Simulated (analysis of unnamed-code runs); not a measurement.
# Formation energy of V_F in KMgF₃

An F vacancy (V_F) in KMgF₃ (Pm3̄m), in a supercell of 60 atoms. The total energies were computed with PBEsol in Quantum ESPRESSO. Formation energies are given with chemical potentials of the pure elements. For F this is the F-rich limit, where the defect costs the most; other conditions shift all charge states alike. The solid line is the lowest formation energy, dotted lines continue each charge state, and the slope is the charge.

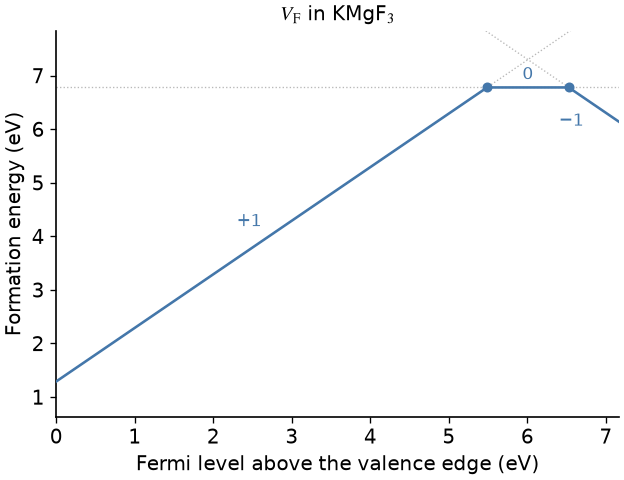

As the Fermi level rises through the gap, the lowest state goes +1 → 0 → −1. The transition levels are ε(+1/0) = 5.49 eV and ε(0/−1) = 6.53 eV, counted from the valence edge.

```
charge state  formation energy at the valence edge (eV)  at the conduction edge (eV)
          +1                                       1.29                         8.46
           0                                       6.78                         6.78
          −1                                      13.30                         6.14
```

Charge states from +1 to −1 were run. The corrections for finite cell size reach 0.38 eV. The gap of 7.17 eV is that of PBEsol, which is as a rule too small; with a hybrid functional levels can move by an eV or more too.

Measured cost of this study's runs, whether or not they are used above (Quantum ESPRESSO's pw.x and pp.x, relaxation of atoms and post-processing, K12Mg12F35, 59 atoms, cutoff 367.4 eV), all on 4 MPI ranks of Arm Neoverse V1, shared host:

| level | charge | wall time |
| --- | --- | --- |
| PBEsol | -1 | 14 min |
| PBEsol | +1 | 17 min |
| PBEsol, spin-polarised | 0 | 27 min |
